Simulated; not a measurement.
# Li5TaBr: one candidate of a structure search, part 3 of 3

The task: take a trial cell of Li5TaBr to zero force and stress.

DFT PBE, scalar-relativistic, plane waves, PAW. Earlier steps stand in the parts before.

## (5) Full relaxation

The end of the coarse run is made exact in the group found at a tolerance of 0.06 Å and reduced to its primitive cell.

input.yaml

```yaml
crystal:
  lattice:
    - [3.9138050569, 0.0, 0.0]
    - [0.0, 3.9138050569, 0.0]
    - [0.0, 0.0, 8.4246117862]
  atoms:
    - { symbol: Li, position: [0.0, 0.5, 0.2657436148] }
    - { symbol: Li, position: [0.0, 0.5, 0.7342563852] }
    - { symbol: Li, position: [0.5, 0.0, 0.2657436148] }
    - { symbol: Li, position: [0.5, 0.0, 0.7342563852] }
    - { symbol: Li, position: [0.5, 0.5, 0.0] }
    - { symbol: Ta, position: [0.0, 0.0, 0.0], spin: 0.96 }
    - { symbol: Br, position: [0.0, 0.0, 0.5] }
basis:
  ecutwfc: 420
kpoints:
  mp_grid: { grid: [10, 10, 6] }
hamiltonian:
  xc: pbe
scf:
  occupations: { method: gaussian, width: 0.1 }
output:
  forces: true
  stress: true
  eigenvalues: true
  populations: true
  write_density: true
  write_potential: true
  elf: true
  volumetric_format: npy
magnetization:
  spin_polarized: true
relax:
  adjacent_minimum: "off"
  f_tol: 0.01
  max_steps: 80
  cell: { stress_tol: 0.05 }
```

Launch:

```console
> dft run input.yaml --threads 1 --pin off --max-ram 2048MiB --backend cpu --events-out ev --progress --plain --runs-dir out
```

What it wrote:

```text
Warning: RAYON_NUM_THREADS=1 ignored (pool sized by the plan → 1); use --threads N
Engine: dft, aarch64-unknown-linux-gnu
Pseudopotentials: kind: paw
Pseudopotential: Li, paw, valence charge 3, recommended cutoff 420 eV (normal), Li.paw
Pseudopotential: Ta, paw, valence charge 13, recommended cutoff 420 eV (normal), Ta.paw
Pseudopotential: Br, paw, valence charge 7, recommended cutoff 420 eV (normal), Br.paw
Functional definition: PBE
  parameter kappa = 0.804
  parameter beta = 0.06672455060314922
  exchange = pbe_x(kappa = kappa, mu = beta*pi^2/3)
  correlation = pbe_c(beta = beta)
Crystal: 7 atoms, lattice volume = 129.047 Å³
Basis set: ecut = 420 eV, 2541 PW (Γ), exchange–correlation on 54×54×120 points (8 copies of the dense FFT grid, shifted against one another)
Bands: 25, of which v1, the nominal top of the filled ones, is band 18 counted from 1 (17 counted from 0)
Symmetry: 16 space group operations
Space group: P4/mmm (ITA 123), of the structure as read, at distance tolerance 5.1e-5 Å
Magnetic group: BNS 123.339 (UNI 999), of the structure as read, at distance tolerance 5.1e-5 Å
k-points: 84 of 600
Non-local potential: Li, projectors of the file, l = 0: 3, l = 1: 2, l = 2: 1
Non-local potential: Ta, projectors of the file, l = 0: 3, l = 1: 2, l = 2: 2, l = 3: 1
Non-local potential: Br, projectors of the file, l = 0: 2, l = 1: 2, l = 2: 2
PAW form: soft (Blöchl's): semilocal exchange-correlation on the pseudo side does not see the compensation charge
PAW one-centre angular grid: Li, 110 points (default); XC on 64 Gauss nodes
PAW one-centre angular grid: Ta, 590 points (default); XC on 64 Gauss nodes
PAW one-centre angular grid: Br, 110 points (default); XC on 64 Gauss nodes
Initial density: superposition of atomic densities (chi_scale 0.1, normalization cell, long waves 38 % of neutral atoms (reshape's long-wave potential 1.38 eV rms, cloud 2.48 Å wide))
Starting moments: Σ|m| = 0.96 μB on 1 of 7 sites
Initial wavefunctions: pseudopotential atomic-orbital guess
Functional: x = pbe(κ = 0.804, μ = 0.2195149727645171), c = pbe(β = 0.06672455060314922)
SCF iter   1: F=—  HF=-13751.506518 eV  |F-HF|=—  |Δ(HF+E_count)|=         —  Δρ=6.43e-2 (↑6.19e-2 ↓6.43e-2)  dr2=1.76e2  dr2_m=1.97e-2  M=0.500 μB ∫|m|=0.705 μB  β_m=0.30  ethr=3.10e-3  ⟨swp⟩=7.6  Hψ=22677  notcnv=0
Mixer restart at iter 1: flushing history
preconditioner: auto → Kerker (q_TF=auto, 2.195 Å⁻¹)  [metal: Δε(μ)=0.001 eV  Ē_g=5.684 eV  σ=0.100 eV  W_gap=0.01  n_scr=24 (ndim 8)  ℏωp=13.5 eV  f_vac=0.000  D(μ)=4.32/eV (n_scr^D=38)]
spin=Collinear: Kerker preconditioning applied to the charge; magnetization (m = ρ↑ − ρ↓) channel mixes plain (no charge-response kernel on spin).
SCF iter   2: F=—  HF=-13743.630358 eV  |F-HF|=—  |Δ(HF+E_count)|=    7.88e0  Δρ=2.97e-2 (↑2.75e-2 ↓2.97e-2)  dr2=4.89e1  dr2_m=7.58e-3  M=0.780 μB ∫|m|=0.837 μB  β_m=0.43  ethr=3.10e-3  ⟨swp⟩=3.0  Hψ=8550  notcnv=0  defer=257
SCF iter   3: F=—  HF=-13740.049642 eV  |F-HF|=—  |Δ(HF+E_count)|=    3.58e0  Δρ=1.37e-2 (↑1.37e-2 ↓1.29e-2)  dr2=8.26e0  dr2_m=1.73e-2  M=1.098 μB ∫|m|=1.134 μB  β_m=0.67  ethr=3.10e-3  ⟨swp⟩=3.2  Hψ=8016  notcnv=0  defer=267
SCF iter   4: F=—  HF=-13738.281414 eV  |F-HF|=—  |Δ(HF+E_count)|=    1.77e0  Δρ=1.02e-2 (↑7.70e-3 ↓1.02e-2)  dr2=1.12e0  dr2_m=1.56e-2  M=1.666 μB ∫|m|=1.738 μB  β_m=0.71  ethr=3.10e-3  ⟨swp⟩=3.3  Hψ=8814  notcnv=0  defer=253
SCF iter   5: F=—  HF=-13738.183505 eV  |F-HF|=—  |Δ(HF+E_count)|=   9.79e-2  Δρ=4.63e-3 (↑4.52e-3 ↓4.63e-3)  dr2=8.25e-1  dr2_m=4.45e-3  M=1.683 μB ∫|m|=1.785 μB  β_m=0.86  ethr=3.10e-3  ⟨swp⟩=1.8  Hψ=5836  notcnv=0  defer=243
SCF iter   6: F=—  HF=-13738.036934 eV  |F-HF|=—  |Δ(HF+E_count)|=   1.47e-1  Δρ=2.96e-3 (↑2.96e-3 ↓2.07e-3)  dr2=2.29e-1  dr2_m=1.13e-3  M=1.846 μB ∫|m|=2.030 μB  β_m=0.93  ethr=2.36e-3  ⟨swp⟩=2.2  Hψ=5214  notcnv=0  defer=245
SCF iter   7: F=—  HF=-13738.008613 eV  |F-HF|=—  |Δ(HF+E_count)|=         —  Δρ=2.20e-3 (↑2.20e-3 ↓1.86e-3)  dr2=2.66e-2  dr2_m=3.60e-3  M=2.090 μB ∫|m|=2.360 μB  β_m=0.93  ethr=6.54e-4  ⟨swp⟩=2.5  Hψ=6509  notcnv=0  defer=231
Mixer restart at iter 7: flushing history
SCF iter   8: F=—  HF=-13738.008318 eV  |F-HF|=—  |Δ(HF+E_count)|=   2.96e-4  Δρ=1.45e-3 (↑1.45e-3 ↓1.42e-3)  dr2=8.76e-3  dr2_m=1.88e-3  M=2.207 μB ∫|m|=2.504 μB  β_m=0.61  ethr=7.59e-5  ⟨swp⟩=1.8  Hψ=4528  notcnv=0  defer=231
SCF iter   9: F=—  HF=-13738.011307 eV  |F-HF|=—  |Δ(HF+E_count)|=   2.99e-3  Δρ=1.25e-3 (↑1.25e-3 ↓1.11e-3)  dr2=2.17e-3  dr2_m=1.43e-3  M=2.375 μB ∫|m|=2.704 μB  β_m=0.74  ethr=2.50e-5  ⟨swp⟩=2.0  Hψ=5064  notcnv=0  defer=231
SCF iter  10: F=—  HF=-13738.015689 eV  |F-HF|=—  |Δ(HF+E_count)|=   4.38e-3  Δρ=8.28e-4 (↑8.28e-4 ↓7.11e-4)  dr2=6.18e-4  dr2_m=5.59e-4  M=2.595 μB ∫|m|=2.960 μB  β_m=0.99  ethr=6.20e-6  ⟨swp⟩=2.2  Hψ=6788  notcnv=0  defer=231
SCF iter  11: F=—  HF=-13738.018859 eV  |F-HF|=—  |Δ(HF+E_count)|=   3.17e-3  Δρ=2.66e-4 (↑1.97e-4 ↓2.66e-4)  dr2=4.49e-4  dr2_m=3.43e-5  M=2.792 μB ∫|m|=3.186 μB  β_m=1.00  ethr=1.77e-6  ⟨swp⟩=2.9  Hψ=8432  notcnv=0  defer=232
SCF iter  12: F=—  HF=-13738.019395 eV  |F-HF|=—  |Δ(HF+E_count)|=   5.36e-4  Δρ=1.53e-4 (↑1.53e-4 ↓1.05e-4)  dr2=2.29e-4  dr2_m=8.90e-6  M=2.828 μB ∫|m|=3.228 μB  β_m=1.00  ethr=1.28e-6  ⟨swp⟩=2.0  Hψ=5465  notcnv=0  defer=231
SCF iter  13: F=—  HF=-13738.019469 eV  |F-HF|=—  |Δ(HF+E_count)|=   7.39e-5  Δρ=1.05e-4 (↑1.05e-4 ↓5.14e-5)  dr2=2.85e-5  dr2_m=5.46e-6  M=2.838 μB ∫|m|=3.238 μB  β_m=1.00  ethr=6.55e-7  ⟨swp⟩=2.0  Hψ=5478  notcnv=0  defer=230
SCF iter  14: F=—  HF=-13738.019478 eV  |F-HF|=—  |Δ(HF+E_count)|=   9.40e-6  Δρ=3.91e-5 (↑3.91e-5 ↓2.89e-5)  dr2=1.41e-6  dr2_m=1.09e-6  M=2.845 μB ∫|m|=3.246 μB  β_m=0.98  ethr=8.15e-8  ⟨swp⟩=2.0  Hψ=5929  notcnv=0  defer=228
SCF iter  15: F=—  HF=-13738.019479 eV  |F-HF|=—  |Δ(HF+E_count)|=   7.56e-7  Δρ=1.38e-5 (↑1.26e-5 ↓1.38e-5)  dr2=1.27e-7  dr2_m=1.84e-7  M=2.841 μB ∫|m|=3.241 μB  β_m=0.99  ethr=4.03e-9  ⟨swp⟩=2.5  Hψ=6859  notcnv=0  defer=228
SCF iter  16: F=—  HF=-13738.019479 eV  |F-HF|=—  |Δ(HF+E_count)|=   3.00e-7  Δρ=1.01e-5 (↑1.01e-5 ↓8.45e-6)  dr2=7.94e-8  dr2_m=8.88e-8  M=2.843 μB ∫|m|=3.244 μB  β_m=0.88  ethr=3.63e-10  ⟨swp⟩=3.0  Hψ=7705  notcnv=0  defer=228
SCF iter  17: F=—  HF=-13738.019480 eV  |F-HF|=—  |Δ(HF+E_count)|=   4.74e-8  Δρ=7.06e-6 (↑7.06e-6 ↓5.53e-6)  dr2=4.37e-8  dr2_m=4.08e-8  M=2.843 μB ∫|m|=3.243 μB  β_m=0.94  ethr=2.27e-10  ⟨swp⟩=2.0  Hψ=4963  notcnv=0  defer=228
SCF iter  18: F=—  HF=-13738.019480 eV  |F-HF|=—  |Δ(HF+E_count)|=   2.44e-8  Δρ=3.86e-6 (↑3.86e-6 ↓3.01e-6)  dr2=1.25e-8  dr2_m=1.22e-8  M=2.843 μB ∫|m|=3.243 μB  β_m=0.97  ethr=1.25e-10  ⟨swp⟩=2.1  Hψ=5329  notcnv=0  defer=228
iter 19 did not close the SCF: its close was put off until two iterations running show no level that it waits for move by more than its bar (scf_convergence_deferred on its scf_iter line)
SCF iter  19: F=-13738.019480 eV  HF=-13738.019480 eV  |F-HF|=1.41e-9  |Δ(HF+E_count)|=   1.14e-8  Δρ=6.75e-7 (↑6.75e-7 ↓3.12e-7)  dr2=1.90e-9  dr2_m=2.23e-10  M=2.842 μB ∫|m|=3.243 μB  β_m=0.98  ethr=3.57e-11  ⟨swp⟩=14.6  Hψ=31358  notcnv=0
iter 20 did not close the SCF: its close was put off until two iterations running show no level that it waits for move by more than its bar (scf_convergence_deferred on its scf_iter line)
SCF iter  20: F=-13738.019480 eV  HF=-13738.019480 eV  |F-HF|=1.82e-12  |Δ(HF+E_count)|=  3.57e-10  Δρ=6.66e-8 (↑6.66e-8 ↓5.07e-8)  dr2=1.85e-11  dr2_m=3.07e-12  M=2.842 μB ∫|m|=3.243 μB  β_m=0.99  ethr=5.43e-12  ⟨swp⟩=4.9  Hψ=18497  notcnv=0
SCF iter  21: F=-13738.019480 eV  HF=-13738.019480 eV  |F-HF|=7.28e-12  |Δ(HF+E_count)|=  1.82e-11  Δρ=2.08e-8 (↑1.88e-8 ↓2.08e-8)  dr2=5.13e-12  dr2_m=1.77e-13  M=2.842 μB ∫|m|=3.243 μB  ethr=1.00e-12  ⟨swp⟩=4.2  Hψ=16367  notcnv=0
the search or the solves at the SCF's close seem to have found levels that the self-consistency loop had missed (the run counts 1). By its estimate they hold under 1e-12 electrons; where the run keeps them, the occupations were computed again with them
SCF 1 converged in 21 iterations: F = -13738.019480 eV  dr2 = 5.13e-12
relax step   1: F+E_penalty+E_count = -13738.01947955 eV  Δ(F+E_penalty+E_count) = +0.000e0 eV  max|allowed force component| = 1.295e-2 eV/Å  Δτ_max = 0.0000 Å  P = +0.890 GPa  Ω = 129.047 Å³  (21 SCF iters, accepted)
[... 19 lines left out ...]
relax step   2: F+E_penalty+E_count = -13738.03680627 eV  Δ(F+E_penalty+E_count) = -1.733e-2 eV  max|allowed force component| = 3.450e-2 eV/Å  Δτ_max = 0.0034 Å  P = -0.160 GPa  Ω = 134.351 Å³  energy of the carried Pulay correction = -3.499e-4 eV  (10 SCF iters, dr2 threshold 7.00e-7 eV, accepted)
[... 16 lines left out ...]
relax step   3: F+E_penalty+E_count = -13738.03570259 eV  Δ(F+E_penalty+E_count) = +1.104e-3 eV  max|allowed force component| = 5.868e-2 eV/Å  Δτ_max = 0.0325 Å  P = +0.071 GPa  Ω = 134.166 Å³  energy of the carried Pulay correction = -3.380e-4 eV  (9 SCF iters, dr2 threshold 3.29e-7 eV, rejected (line search))
[... 17 lines left out ...]
relax step   4: F+E_penalty+E_count = -13738.03826032 eV  Δ(F+E_penalty+E_count) = -1.454e-3 eV  max|allowed force component| = 2.573e-3 eV/Å  Δτ_max = 0.0100 Å  P = -0.022 GPa  Ω = 133.981 Å³  energy of the carried Pulay correction = -3.260e-4 eV  (11 SCF iters, accepted)
[... 13 lines left out ...]
relax step   5: F+E_penalty+E_count = -13738.03830823 eV  Δ(F+E_penalty+E_count) = -4.792e-5 eV  max|allowed force component| = 7.122e-4 eV/Å  Δτ_max = 0.0007 Å  P = -0.002 GPa  Ω = 133.921 Å³  energy of the carried Pulay correction = -3.221e-4 eV  (8 SCF iters, dr2 threshold 1.27e-8 eV, accepted)
[... 14 lines left out ...]
relax step   6: F+E_penalty+E_count = -13738.03865222 eV  Δ(F+E_penalty+E_count) = -3.440e-4 eV  max|allowed force component| = 7.106e-4 eV/Å  Δτ_max = 0.0000 Å  P = -0.000 GPa  Ω = 133.921 Å³  stress off target by 7.47e-3 GPa  SCF on the basis re-selected at this cell (its energy is not comparable with the rows above)  (9 SCF iters)
basis re-selected at this cell: Δ(F+E_penalty+E_count) = -3.440e-4 eV, ΔP = +0.001 GPa vs the last step (what re-selecting the basis moved, of the pressure what is left beyond the Pulay correction that the steps carried, after the strain that the cell walked since its last selection, with what the two solves' SCF thresholds leave and, on support functions, any second-order correction that the steps lacked; it is no measure of the basis error at this ecutwfc). This SCF's stress stands 7.47e-3 GPa from its target on what of the cell is left free (relax.cell.stress_tol is 5.00e-2 GPa) and its largest allowed force component is 7.11e-4 eV/Å (relax.f_tol is 1.00e-2 eV/Å): within both
SCF converged after 9 iterations
Magnetization: 2.9322 μB (18.9661 up, 16.0339 down)
Absolute magnetization: 3.3590 μB (∫|ρ↑−ρ↓|, with the PAW one-centre terms)
Spin contamination: 0.1328 ħ² per cell (⟨S²⟩ above its minimum at these occupations)
Per-site moments (μB) at R_I (Å): [(0.053747822489276426, 1.1600687424479548), (0.05374782248927662, 1.1600687424479552), (0.05374782248927645, 1.1600687424479548), (0.0537478224892766, 1.1600687424479552), (0.16086326593294073, 1.1652640519039923), (1.4927542042299355, 1.1652640519039923), (0.011722887593806377, 1.1600687424479548)]
Free energy (F): -13738.038652 eV
Harris-Foulkes:  -13738.038652 eV  (|F-HF|=1.64e-11)
Internal energy: -13738.026428 eV  (E = F + TS)
E sigma→0 (E₀):  -13738.032540 eV
Entropy (-TS):   -0.012224 eV (-1.746 meV/atom)
Fermi energy:    5.196238 eV
--- Per-component energies (eV) ---
  E_band       = -706.450085
  E_kinetic    = 606.065039
  E_local      = -2096.287201  (includes V_loc(G=0)·N_el)
  E_nonlocal   = -81.153450
  E_hartree    = 712.004758
  E_xc         = -533.370396
  E_vxc        = -372.535349  (∫ρ·V_xc dr)
  E_paw        = -10747.686674  (= ΣΔE_a)
  E_vpaw       = -186.549017  (= ΣTr[D̂ρ^β])
  E_aug_tail   = 0.000220  (compensation charges beyond the density's cutoff)
  E_ewald      = -1597.598723
  E_smearing   = -0.012224  (= −TS)
  E_closure    = -0.000000  (closes the sum)
  Σ components = -13738.038652   (vs F -13738.038652, Δ=0.00e0)
--- Forces (eV/Å), atoms counted from 1 ---
  atom   1  Li     0.00000000     0.00000000     0.00071058
  atom   2  Li     0.00000000     0.00000000    -0.00071058
  atom   3  Li     0.00000000     0.00000000     0.00071058
  atom   4  Li     0.00000000     0.00000000    -0.00071058
  atom   5  Li     0.00000000     0.00000000     0.00000000
  atom   6  Ta    -0.00000000    -0.00000000     0.00000000
  atom   7  Br     0.00000000     0.00000000     0.00000000
  max |Σ_I F_I| component: 2.37e-30 eV/Å
--- Stress (GPa, compression-positive) ---
        0.003282       0.000000       0.000000
        0.000000       0.003282       0.000000
        0.000000       0.000000      -0.007466
  P = ⅓ Tr σ = -0.0003 GPa (-0.003 kbar)
--- Band table (eV; the first three rows and the last of 168) ---
  k-point 0 ↑: bands = ["-63.2022", "-41.6276", "-41.6275", "-41.5981", "-41.5979", "-39.7875", "-29.8862", "-29.7478", "-29.7478", "-12.0459", "-0.9159", "0.0858", "0.4774", "0.4774", "3.9430", "3.9968", "4.0490", "5.0206", "5.0206", "5.6186", "5.9448", "7.9408", "7.9408", "9.0428", "9.5985"]
  k-point 1 ↑: bands = ["-63.2022", "-41.6277", "-41.6275", "-41.5981", "-41.5979", "-39.7875", "-29.8862", "-29.7478", "-29.7478", "-12.0458", "-0.9737", "0.1905", "0.4764", "0.4764", "3.5747", "4.0492", "4.2924", "5.0458", "5.0458", "5.7204", "5.9448", "7.7941", "7.7941", "9.0390", "9.2548"]
  k-point 2 ↑: bands = ["-63.2022", "-41.6277", "-41.6275", "-41.5980", "-41.5979", "-39.7875", "-29.8862", "-29.7478", "-29.7478", "-12.0457", "-1.0681", "0.3879", "0.4745", "0.4745", "3.2337", "4.0497", "4.4792", "5.0993", "5.0993", "5.9392", "5.9449", "7.5534", "7.5534", "8.7585", "9.0314"]
  k-point 83 ↓: bands = ["-62.4921", "-41.5934", "-41.5934", "-41.5933", "-41.5933", "-39.7336", "-28.8444", "-28.8444", "-28.7670", "-11.7748", "-0.7165", "-0.7165", "-0.5073", "4.1068", "4.4367", "5.1096", "5.3902", "5.3902", "5.5928", "5.5928", "6.0904", "7.2342", "7.9953", "8.0797", "8.8134"]
--- Relaxed structure (5 steps of the walk, 4 accepted, 1 SCFs on fresh bases) ---
  F+E_penalty+E_count = -13738.03865222 eV   max|allowed force component| = 7.106e-4 eV/Å   (the final SCF, on the basis selected at the relaxed cell)
  cell:  # Å, volume = 133.9208 Å³
    - [3.9949872144204903, 5.500332522199146e-34, 0.0]
    - [5.873236422009257e-34, 3.9949872144204903, 0.0]
    - [0.0, 0.0, 8.391065607150102]
  atoms:
    - { symbol: Li, position: [2.910778480657258e-36, 0.5000000000000001, 0.2640774062439998] }
    - { symbol: Li, position: [2.910778480657258e-36, 0.5000000000000001, 0.7359225937560004] }
    - { symbol: Li, position: [0.5000000000000001, -1.7643162017191228e-36, 0.2640774062439998] }
    - { symbol: Li, position: [0.5000000000000001, -9.954313200360763e-37, 0.7359225937560004] }
    - { symbol: Li, position: [0.5000000000000001, 0.5000000000000001, -2.941591205795355e-20] }
    - { symbol: Ta, position: [5.601875566547894e-36, -1.9084821170346993e-36, -2.941591205795355e-20] }
    - { symbol: Br, position: [9.885662764496285e-37, 9.267808841715264e-37, 0.5] }
--- Löwdin populations: 7 sites ---
  site symbol       q [e]    m [muB]
     0     Li      2.6214     0.0164
     1     Li      2.6214     0.0164
     2     Li      2.6214     0.0164
     3     Li      2.6214     0.0164
     4     Li      2.7940     0.0352
     5     Ta     13.3872     2.6324
     6     Br      7.5402     0.0078
  spilling = 0.022661 (of n_electrons = 35.000000)
```

Wall time 4.4 min (1 thread of Arm Neoverse V2, shared host); peak memory 0.7 GiB.

Relaxation path:

```csv
step,E - E(step 1) (eV/cell),largest force component (eV/Å),pressure (GPa),volume (Å³)
1,0.0000,0.0130,0.89,129.05
2,-0.0173,0.0345,-0.16,134.35
3,-0.0162,0.0587,0.07,134.17
4,-0.0188,0.0026,-0.02,133.98
5,-0.0188,0.0007,0.00,133.92
6,-0.0192,0.0007,0.00,133.92
```

Step 1 is the start. Step 6 repeats the geometry before it on a plane-wave basis chosen anew for that cell, so its energy need not be comparable with the rows above. Step 3 was tried and not accepted.

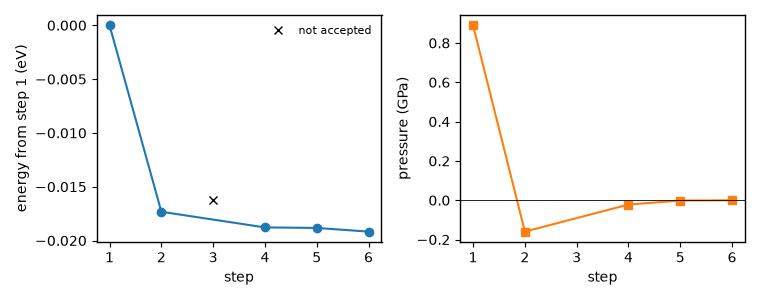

Energy and pressure along the relaxation.

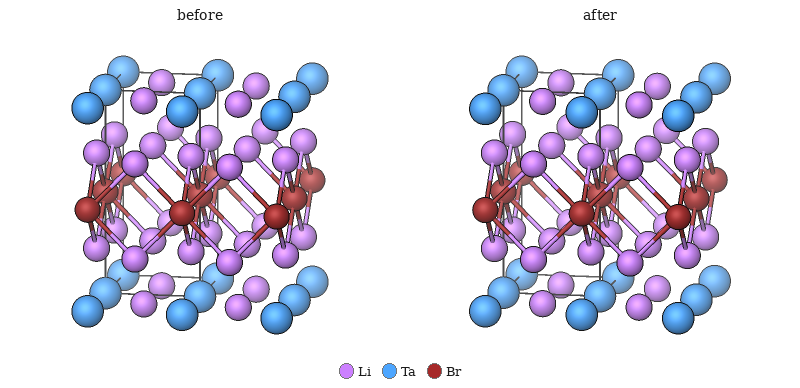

The structure before (left) and after (right) the relaxation, drawn at the same scale.

|  | before | after | change |
| --- | --- | --- | --- |
| a (Å) | 3.914 | 3.995 | +2.1 % |
| b (Å) | 3.914 | 3.995 | +2.1 % |
| c (Å) | 8.425 | 8.391 | -0.4 % |
| volume (Å³/atom) | 18.44 | 19.13 | +3.8 % |
| shortest distance (Å) | 2.767 | 2.812 | +1.6 % |
| space group (0.01 Å) | P4/mmm | P4/mmm | same |

The run keeps the 16 symmetry operations of the start, so it could not have lowered the symmetry.

Per atom:

```tsv
atom	moment in the atom's sphere (μB)	Löwdin electrons
Li1	0.05	2.62
Li2	0.05	2.62
Li3	0.05	2.62
Li4	0.05	2.62
Li5	0.16	2.79
Ta6	1.49	13.39
Br7	0.01	7.54
```

The Löwdin counts miss 0.79 of the 35 electrons, which the atomic orbitals do not span, so they are no charges.

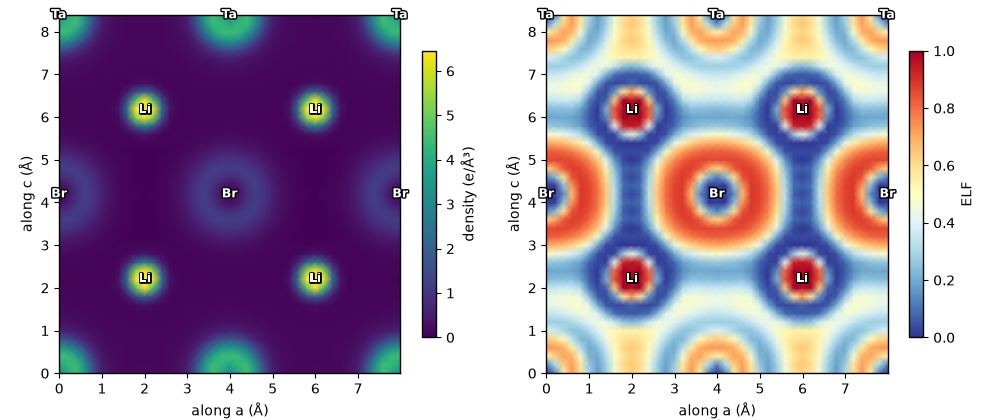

Density (left) and ELF (right) in a lattice plane of the grid's cell (edges 3.99 and 8.39 Å, at 0.000 of the third edge), which holds Li and Ta and Br. Only atoms in the plane are labelled; the density scale stops at 6.45 e/Å³. Both are smooth fields of the valence electrons: close to the nuclei they are not physical.

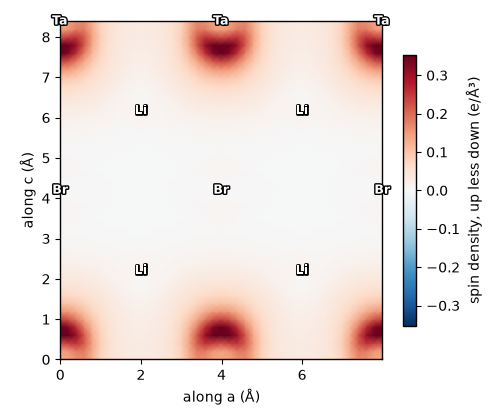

Spin density in a lattice plane of the grid's cell (edges 3.99 and 8.39 Å, at 0.000 of the third edge), which holds Li and Ta and Br.

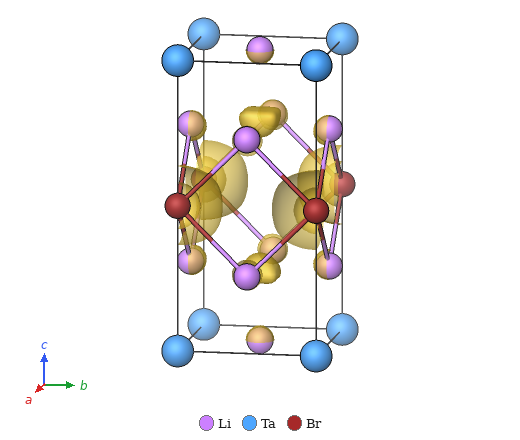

Surface of ELF = 0.75, drawn in one cell.

Maxima of ELF outside the ion cores: 0.88 in the shell around Br, 0.8 Å from Br; 0.81 between the atoms, 1.8 Å from Li; 0.65 beside Li, off the lines to its neighbours, 1.6 Å from Li.

## (6) Results

The summary covers parts 1 to 3. Changes of volume or cell count from the first structure of part 1.

```
                              quantity                                                                      value
symmetry at the end (tolerance 0.05 Å)                                               space group P4/mmm (No. 123)
                     conventional cell  a = 3.995 Å, b = 3.995 Å, c = 8.391 Å, α = 90.00°, β = 90.00°, γ = 90.00°
                                volume                                                              19.13 Å³/atom
              energy over the elements                                                              +0.12 eV/atom
                       gap on the mesh                                                               none (metal)
                          total moment                                                               2.93 μB/cell
```

**Reading.** The space group P4/mmm (No. 123) is kept, and the volume per atom grows by 35.3 % from the first guess. The formation energy is positive, so the separate elements lie lower. No finished test with a distortion of lower symmetry is shown, so the end may be a saddle point. The runs treat Ta without spin-orbit coupling. Other magnetic orders were not searched.
